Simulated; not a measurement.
# GeP (F-43m): phonons and vibrational spectra, part 2 of 2

How does GeP (F-43m) vibrate, and is this structure a minimum?

DFT PBEsol, scalar-relativistic, plane waves, PAW; PAW set soft_1.

So far. Step 3 (Tight relaxation): The forces vanish by symmetry and the pressure is 0.000 GPa, within the tolerances set. The cell now holds 22.05 Å³/atom. The relaxed cell has a = 5.609 Å (conventional setting).

**4. Linear response at the zone centre**

The zone centre comes first: it holds the modes that light can see, as far as symmetry allows. No field response is asked, since the mesh shows no gap.

The input, input.yaml:

```yaml
crystal:
  lattice:
    - [0.0, 2.8042819931, 2.8042819931]
    - [2.8042819931, 0.0, 2.8042819931]
    - [2.8042819931, 2.8042819931, 0.0]
  atoms:
    - { symbol: Ge, position: [0.0, 0.0, 0.0] }
    - { symbol: P, position: [0.75, 0.75, 0.75] }
kpoints:
  mp_grid: { grid: [12, 12, 12] }
hamiltonian:
  xc: pbesol
  pseudopotentials: { kind: paw, paw: { folder: soft_1 }, xc_functional: pbe }
scf:
  occupations: { method: methfessel_paxton, width: 0.2 }
output:
  eigenvalues: true
phonons:
  method: dfpt
```

Started as:

```bash
dft run input.yaml --threads 4 --pin off --max-ram 10240MiB --backend cpu --events-out ev --progress --plain --runs-dir out
```

Numbers of over 12 decimals in the logs are rounded to 6 here.

What it wrote:

```text
zone centre: on kpoints.mp_grid the ground state, and the responses unless they are solved on pairs of k-points, stand on 163 of the mesh's 1728 k-points, reduced under 8 symmetry operations, with k and −k counted as one. Each operation leaves every solved displacement unchanged or reverses it
[...]
Crystal: 2 atoms, lattice volume = 44.106 Å³
Basis set: ecut = 420 eV, 869 PW (Γ), exchange–correlation on 54×54×54 points (8 copies of the dense FFT grid, shifted against one another)
Bands: 14, of which v1, the nominal top of the filled ones, is band 10 counted from 1 (9 counted from 0)
Symmetry: 24 space group operations
k-points: 163 of 1728 (irreducible under 8 space group operations, time reversal used)
[...]
SCF iter   1: F=—  HF=-4993.091377 eV  |F-HF|=—  |Δ(HF+E_count)|=         —  Δρ=2.97e-2  dr2=3.61e-1  ethr=3.10e-3  ⟨swp⟩=6.0  Hψ=14840  notcnv=0
[...]
SCF iter  11: F=-4992.996618 eV  HF=-4992.996618 eV  |F-HF|=1.82e-12  |Δ(HF+E_count)|=  3.91e-11  S|Δr|=    0.00e0  Δρ=7.52e-8  dr2=1.78e-12  ethr=1.00e-12  ⟨swp⟩=7.4  Hψ=11564  notcnv=0
SCF 1 converged in 11 iterations: F = -4992.996618 eV  dr2 = 1.78e-12
[...]
DFPT response loops at Γ: preconditioner auto → Kerker (q_TF=auto, 2.371 Å⁻¹) (partly filled bands, converged f_vac=0.000); β = 1.00, the filter's whole step (`scf.mixing.beta` (0.50) is not read by the response loops under this deck's `scf.mixing.preconditioner`; to damp them name `kerker` or `kerker_dos`, under which they read `scf.mixing.beta`, and type it under 1.00, their step now; both keys bind the ground state too); Broyden in place of MSR1
SCF converged after 11 iterations
[...]
Free energy (F): -4992.996618 eV
[...]
Internal energy: -4992.991858 eV  (E = F + TS)
E sigma→0 (E₀):  -4992.995428 eV
Entropy (-TS):   -0.004760 eV (-2.380 meV/atom)
Fermi energy:    7.821705 eV
[...]
--- Band table (eV; the first three rows and the last of 163) ---
  k-point 0: bands = [... 6 lower, 5.5142, 5.6647, 5.6647, 5.6647, 8.9333, 8.9333, 8.9333, 13.4870]
  k-point 1: bands = [... 6 lower, 4.2168, 5.5546, 5.5546, 6.5944, 9.0986, 9.0986, 9.1328, 13.8834]
  k-point 2: bands = [... 6 lower, 2.7740, 5.2992, 5.2992, 6.8644, 9.4767, 9.4767, 9.9532, 14.6314]
  k-point 162: bands = [... 6 lower, -1.8672, 2.4992, 2.5726, 9.7185, 10.4784, 10.8126, 11.4457, 16.0856]
--- Phonons (Γ-DFPT): 2 representative perturbations + reference, on 163 of 1728 k-points (Σ response iterations 6) ---
  k mesh reduced under 8 symmetry operations, with k and −k counted as one. Each operation leaves every solved displacement unchanged or reverses it
  ASR residual: 1.127e-5 → 0.000e0 eV/Å²; symmetrization residual: 2.022e-6 eV/Å²
  ASR residual per site (eV/Å²): 1.13e-5 8.11e-6
  Γ frequencies (cm⁻¹): 0.00 0.00 0.00 245.91 245.91 245.91
  non-analytic LO–TO correction: not included (Born effective charges unavailable; polar crystals: no LO–TO splitting at Γ)
```

Elapsed: 8.2 s, on 4 threads of Arm Neoverse V2, shared host; peak memory 0.59 GiB.

In the SCF lines HF is the Harris–Foulkes energy and dr2 the Hartree energy of the density residual, in eV; the loop may stop once dr2 is under the threshold and the program's other checks hold. Hψ counts applications of the Hamiltonian.

Numbers from this step:

| Quantity | Value |
| --- | --- |
| sum-rule residual before enforcement | 1.13e-5 eV/Å² |
| point group | -43m |
| highest optical mode at the zone centre (no LO-TO term) | 245.9 cm⁻¹ |
| lowest optical zone-centre mode | 245.9 cm⁻¹ |

Patterns of degenerate modes are one choice out of their space. The modes at Γ (shares of kinetic energy by element, %):

```csv
mode,frequency (cm⁻¹),symmetry,Ge %,P %
1,0.0,acoustic,70,30
2,0.0,acoustic,70,30
3,0.0,acoustic,70,30
4,245.9,T2,30,70
5,245.9,T2,30,70
6,245.9,T2,30,70
```

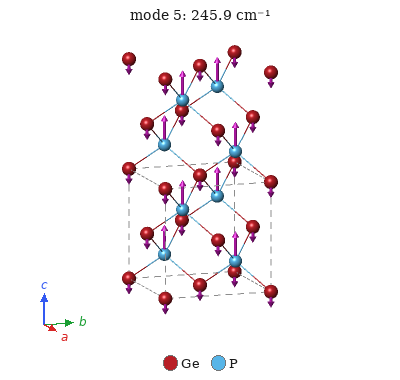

Displacement patterns of mode 5 at Γ; arrows are exaggerated. Bonds to atoms that aren't drawn are left out. 1×1×2 conventional cells are drawn. Some periodic images of atoms are drawn too.

Before it was imposed, the acoustic sum rule was missed by 1.1e-5 eV/Å². Small misses are needed for a sound result but don't prove that mesh and cutoff are converged. The lowest optical mode is real, 246 cm⁻¹.

**5. Phonons on a q mesh**

Stability and thermal properties need the whole zone. Linear response on a 4×4×4 q mesh gives force constants as far as a supercell of that size would.

Edit input.yaml of step 4 so:

```diff
@@ -19 +19,8 @@
   method: dfpt
+  qmesh: [4, 4, 4]
+  temperatures: { t_max: 1000, t_step: 50 }
+  qpath:
+    path:
+      - [[0.0, 0.0, 0.0], [-0.5, -0.5, 0.0], [-0.375, -0.375, 0.25]]
+      - [[-0.375, 0.0, 0.375], [0.0, 0.0, 0.0], [0.0, 0.0, 0.5], [-0.5, -0.25, 0.25], [-0.5, -0.5, 0.0]]
+    npoints: 10
```

What it wrote:

```text
[...]
Crystal: 2 atoms, lattice volume = 44.106 Å³
Basis set: ecut = 420 eV, 869 PW (Γ), exchange–correlation on 54×54×54 points (8 copies of the dense FFT grid, shifted against one another)
Bands: 14, of which v1, the nominal top of the filled ones, is band 10 counted from 1 (9 counted from 0)
Symmetry: 24 space group operations
k-points: 72 of 1728 (time reversal used)
[...]
SCF iter   1: F=—  HF=-4993.091384 eV  |F-HF|=—  |Δ(HF+E_count)|=         —  Δρ=2.97e-2  dr2=3.62e-1  ethr=3.10e-3  ⟨swp⟩=6.0  Hψ=6500  notcnv=0
[...]
SCF iter  11: F=-4992.996618 eV  HF=-4992.996618 eV  |F-HF|=9.09e-13  |Δ(HF+E_count)|=  4.09e-11  S|Δr|=    0.00e0  Δρ=6.80e-8  dr2=1.51e-12  ethr=1.00e-12  ⟨swp⟩=7.3  Hψ=5139  notcnv=0
SCF 1 converged in 11 iterations: F = -4992.996618 eV  dr2 = 1.51e-12
[...]
phonons: the bands overlap, so this run is a metal and interpolates without the dipole-dipole term. If the crystal is really an insulator or semiconductor, its LO-TO splitting is missing
NSCF: frozen V_eff on 72 k-points
[...]
DFPT response loops at q = (0, 0, 0) (fractional): preconditioner auto → Kerker (q_TF=auto, 2.371 Å⁻¹) (partly filled bands, converged f_vac=0.000); β = 1.00, the filter's whole step (`scf.mixing.beta` (0.50) is not read by the response loops under this deck's `scf.mixing.preconditioner`; to damp them name `kerker` or `kerker_dos`, under which they read `scf.mixing.beta`, and type it under 1.00, their step now; both keys bind the ground state too); Broyden in place of MSR1
[...]
SCF converged after 11 iterations
[...]
Free energy (F): -4992.996618 eV
[...]
Internal energy: -4992.991858 eV  (E = F + TS)
E sigma→0 (E₀):  -4992.995428 eV
Entropy (-TS):   -0.004760 eV (-2.380 meV/atom)
Fermi energy:    7.821705 eV
[...]
--- Band table (eV; the first three rows and the last of 72) ---
  k-point 0: bands = [... 6 lower, 5.5142, 5.6647, 5.6647, 5.6647, 8.9333, 8.9333, 8.9333, 13.4870]
  k-point 1: bands = [... 6 lower, 4.2168, 5.5546, 5.5546, 6.5944, 9.0986, 9.0986, 9.1328, 13.8834]
  k-point 2: bands = [... 6 lower, 2.7740, 5.2992, 5.2992, 6.8644, 9.4767, 9.4767, 9.9532, 14.6314]
  k-point 71: bands = [... 6 lower, -1.8672, 2.4992, 2.5726, 9.7185, 10.4784, 10.8126, 11.4457, 16.0856]
--- Phonons (Γ-DFPT): 2 representative perturbations + reference (Σ response iterations 6) ---
  ASR residual: 1.183e-5 → 0.000e0 eV/Å²; symmetrization residual: 1.849e-6 eV/Å²
  ASR residual per site (eV/Å²): 1.18e-5 4.63e-6
  Γ frequencies (cm⁻¹): 0.00 0.00 0.00 245.91 245.91 245.91
--- Phonons (arbitrary-q DFPT): 8 irreducible q on the 4×4×4 mesh ---
  q = [0.0000, 0.0000, 0.0000] (star 1, of the zone-centre solve; hermiticity 7.66e-7, symmetrization 4.27e-12): -0.00 -0.00 0.00 245.91 245.91 245.91
  q = [0.0000, 0.0000, 0.2500] (star 8, 2 solved perturbations on 936 of 1728 k-point pairs; hermiticity 5.50e-7, symmetrization 1.56e-12): -115.50 -39.85 -39.85 202.64 259.12 259.12
[...]
q = [0.0000, 0.2500, 0.2500] (star 6, 4 solved perturbations in 1608 linear systems a pass and spin channel, the states on 510 of 1728 k-point pairs; hermiticity 4.95e-7, symmetrization 1.29e-12): -87.64 -62.88 -62.88 149.76 261.39 261.39
[...]
sum rule: each row above includes the acoustic sum rule's correction from the zone centre's row sums; it moved no ω² by more than (0.21 cm⁻¹)²
  mesh force constants: q→R imaginary residual 6.76e-18; ASR residual 1.183e-5 → 0.000e0 eV/Å²; symmetrization residual 3.553e-15 eV/Å²
  interpolated dispersion: 62 rows × 6 modes
  density of states and harmonic sums: on the 20×20×20 q-mesh, interpolated from the force constants of a 4×4×4 supercell (no non-analytic term)
  largest difference from the sums on the solved wave vectors: F 1.43e-2 eV, S 1.51e-5 and C_V 3.29e-6 eV/K
  zero-point energy: 0.040242 eV/cell   skipped modes (ω ≤ 0): 600, of them read as no rigid motion or as one in doubt: 597 (2.343e0 modes/cell left out, lowest -121.13 cm⁻¹)   left out of the sums: 3.91e-1 of the cell's modes: C_V's classical limit lies that fraction below 3 k_B per atom; for a crystal, a wire or a layer, F and S can be off by more, and a phonons.interpolated_qmesh denser along its periods is the remedy for the sampling
```

Wall time 3.3 min (4 threads); peak memory 2.5 GiB.

This step gave:

```
sum-rule residual before enforcement                    : 1.18e-5 eV/Å²
lowest frequency on the path                            : -122.7 cm⁻¹
highest frequency on the path or at a solved wavevector : 264.1 cm⁻¹
lowest mode on the q mesh (acoustic modes at Γ apart)   : -121.1 cm⁻¹
```

Frequencies (cm⁻¹) solved at each irreducible wavevector; negative means imaginary. Frequencies by wavevector, by row:

```csv
q in reciprocal lattice units,star,mode 1,mode 2,mode 3,mode 4,mode 5,mode 6
0 0 0,1,0,0,0,245.9,245.9,245.9
0 0 0.25,8,-115.5,-39.9,-39.9,202.6,259.1,259.1
0 0 -0.5,4,-21.5,-21.5,122.2,128.1,262,262
0 0.25 0.25,6,-87.6,-62.9,-62.9,149.8,261.4,261.4
0 0.25 -0.5,24,-100.3,-55.6,79.5,141.7,190,234.1
0 0.25 -0.25,12,-121.1,-67,-45.9,162.1,186.3,251.1
0 -0.5 -0.5,3,46.7,46.7,132.3,159.3,232.5,232.5
0.25 -0.5 -0.25,6,-120.2,-83.4,69,146.3,163,187.6
```

Interpolated from a 4×4×4 q mesh. The phonon branches at the labelled points (cm⁻¹):

```csv
point,branch 1,branch 2,branch 3,branch 4,branch 5,branch 6
Γ,0,0,0,246,246,246
X,47,47,132,159,232,232
U,-70,-68,-19,145,160,227
jump to K,-70,-68,-19,145,160,227
Γ,0,0,0,246,246,246
L,-22,-22,122,128,262,262
W,-120,-83,69,146,163,188
X,47,47,132,159,232,232
```

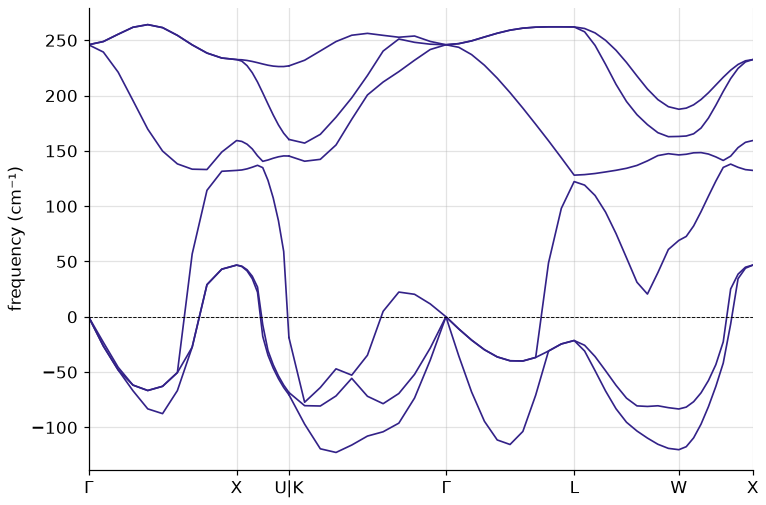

Phonon branches along the path.

The phonon density of states has structure finer than the step of the table below, so its rows give means over 25 cm⁻¹, whole bins alone (the curve runs from -122 to 262 cm⁻¹). Peaks (cm⁻¹: height): -102.5: 0.0317, -62.5: 0.0345, 142.5: 0.0414, 257.5: 0.0470.

Tetrahedra on a 20×20×20 mesh, mean over bins of 5 cm-1. Interpolated from a 4×4×4 q mesh. Phonon density of states against wavenumber; means over each step:

```csv
wavenumber (cm⁻¹),phonon density of states (1/cm⁻¹/cell)
-100,0.0247
-75,0.0260
-50,0.0273
-25,0.0106
0,0.00486
25,0.00475
50,0.00666
75,0.00705
100,0.00372
125,0.00608
150,0.0252
175,0.0171
200,0.0173
225,0.0241
250,0.0311
```

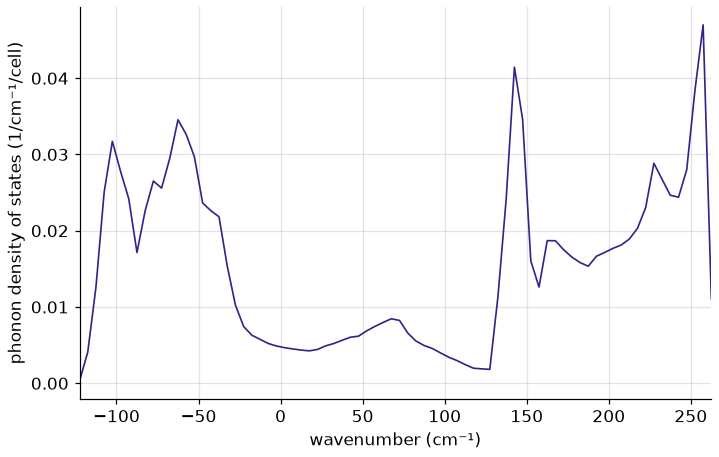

Phonon density of states against wavenumber.

The partial phonon density of states has structure finer than the step of the table below, so its rows give means over 25 cm⁻¹, whole bins alone (the curve runs from -131 to 282 cm⁻¹). Peaks (cm⁻¹: height): Ge -99.9: 0.0126, -58.3: 0.0189, 144.0: 0.0298, 164.8: 0.0158, 255.6: 0.0150; P -99.9: 0.0175, -79.1: 0.0152, 27.3: 0.00786, 79.2: 0.00883, 99.9: 0.00624, 255.6: 0.0286.

Phonopy on the run's constants, 17x17x17 mesh, Gaussian sigma 2.9 cm-1. Interpolated from a 4×4×4 q mesh. The partial phonon density of states by wavenumber; means over each step; values in 1/cm⁻¹/cell:

```csv
wavenumber (cm⁻¹),Ge,P
-100,0.00994,0.0142
-75,0.0134,0.0131
-50,0.0161,0.0122
-25,0.00590,0.00451
0,9.9e-4,7.3e-4
25,0.00194,0.00425
50,0.00139,0.00554
75,9.6e-4,0.00622
100,4.1e-4,0.00337
125,0.00511,0.00176
150,0.0198,0.00481
175,0.0120,0.00518
200,0.00936,0.00787
225,0.0102,0.0135
250,0.0111,0.0197
```

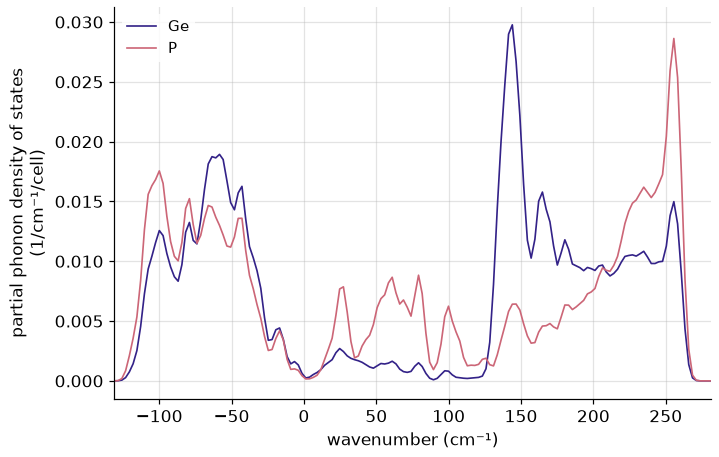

Partial phonon density of states against wavenumber.

Second derivatives of the energy by pair, one row for each kind of neighbour of each atom listed. Each entry sums the pair over the periodic images of the supercell that the q mesh stands for, and in a polar crystal it holds the long-range dipole part too. Force constants by pair, by row:

```csv
atom,neighbour,distance (Å),third of the trace (eV/Å²),along the pair's line (eV/Å²)
Ge1,itself,0,5.117,–
Ge1,P,2.429,-1.572,-3.353
Ge1,Ge,3.966,0.0488,0.1089
Ge1,P,4.65,0.1011,0.1256
Ge1,Ge,5.609,-0.0174,-0.0038
Ge1,P,6.112,-0.0342,-0.2208
Ge1,Ge,6.869,-0.0191,-0.0283
Ge1,P,7.286,-0.0268,0.0134
Ge1,P,7.286,0.0183,1.00e-4
P2,itself,0,2.316,–
P2,Ge,2.429,-1.572,-3.353
P2,P,3.966,0.2157,0.6628
P2,Ge,4.65,0.1011,0.1256
P2,P,5.609,-0.0012,0.0135
P2,Ge,6.112,-0.0342,-0.2208
P2,P,6.869,-0.0677,-0.0458
P2,Ge,7.286,-0.0268,0.0134
P2,Ge,7.286,0.0183,1.00e-4
```

Symmetry leaves 8 wavevectors to solve. The lowest mode among them, the acoustic zeros apart, lies at q = (0, 0.25, -0.25) and is imaginary, 121.1i cm⁻¹, so the energy falls along it.

**6. Another isotope**

An isotope changes the mass and not the force constants, so no new electronic calculation is needed; the shifts show which modes move this element.

The same force constants with the mass of Ge changed from 72.630 to 75.921 u (phonopy, no LO-TO term). Both lists are sorted by frequency; levels can cross, so a row need not hold one and the same mode. Modes under 3 cm⁻¹ are left out. Isotope shifts, by row:

```csv
q,rank,natural mass (cm⁻¹),changed mass (cm⁻¹)
0 0 0,4,245.9,244.3
0 0 0,5,245.9,244.3
0 0 0,6,245.9,244.3
0 0 0.25,1,-115.5,-114.5
0 0 0.25,2,-39.85,-39.25
0 0 0.25,3,-39.85,-39.25
0 0 0.25,4,202.6,199.9
0 0 0.25,5,259.1,257.3
0 0 0.25,6,259.1,257.3
0 0 -0.5,1,-21.48,-21.15
0 0 -0.5,2,-21.48,-21.15
0 0 -0.5,3,122.2,122.2
0 0 -0.5,4,128.1,125.3
0 0 -0.5,5,262,260.3
0 0 -0.5,6,262,260.3
0 0.25 0.25,1,-87.64,-87.26
0 0.25 0.25,2,-62.88,-62
0 0.25 0.25,3,-62.88,-62
0 0.25 0.25,4,149.8,147.1
0 0.25 0.25,5,261.4,259.3
0 0.25 0.25,6,261.4,259.3
```

A mode of this element alone would shift by -2.19 %. The highest zone-centre frequency without the field goes from 245.9 to 244.3 cm⁻¹ (-0.7 %). The product of the frequency ratios over all optical modes at Γ is 0.981; the product rule, (m/m′)^(3k/2) (M′/M)^(3/2) with k = 1 such atoms and M the mass of the cell, gives 0.981.

**7. Outcome**

```
space group after relaxation (within 0.01 Å)            : F-43m
volume per atom                                         : 22.1 Å³
electronic character                                    : no gap on this mesh
highest optical mode at the zone centre (no LO-TO term) : 246 cm⁻¹
lowest optical zone-centre mode                         : 246 cm⁻¹
lowest mode on the q mesh (acoustic modes at Γ apart)   : -121 cm⁻¹
highest frequency on the path or at a solved wavevector : 264 cm⁻¹
imaginary modes on the 4×4×4 q mesh                     : yes
```

What this shows: Modes are clearly imaginary (beyond 10i cm⁻¹) at 6 of the 8 irreducible wavevectors, most at q = (0, 0.25, -0.25) (121.1i cm⁻¹), so this structure is not a minimum of the energy. The optical modes at Γ form one degenerate level at 246 cm⁻¹. The highest mode in this list at Γ, 245.9 cm⁻¹, is mostly motion of P (70 % of the kinetic energy). Where the functional closes the gap at Γ, the partly filled states at that one point of a Γ-centred mesh soften the zone-centre modes by up to a few per cent. With no gap, or one that is small against the smearing, the frequencies hang on the k mesh and the smearing, most of all near Kohn anomalies. The phonon runs are without spin polarisation, although the cell has an odd electron count. The PAW files were made for PBE and serve the other functionals too. These are harmonic frequencies at zero temperature: anharmonic shifts, linewidths and thermal expansion are left out.

[Logs are printed without paths, hosts, clocks, repeated set-up lines and the standing remarks that a program may print on its own settings, such as how far it seeks lower states.]

[Hosts, paths, dates, database ids (printed as entryN), source tags and the programs' standing remarks are cut or masked in the printed files.]
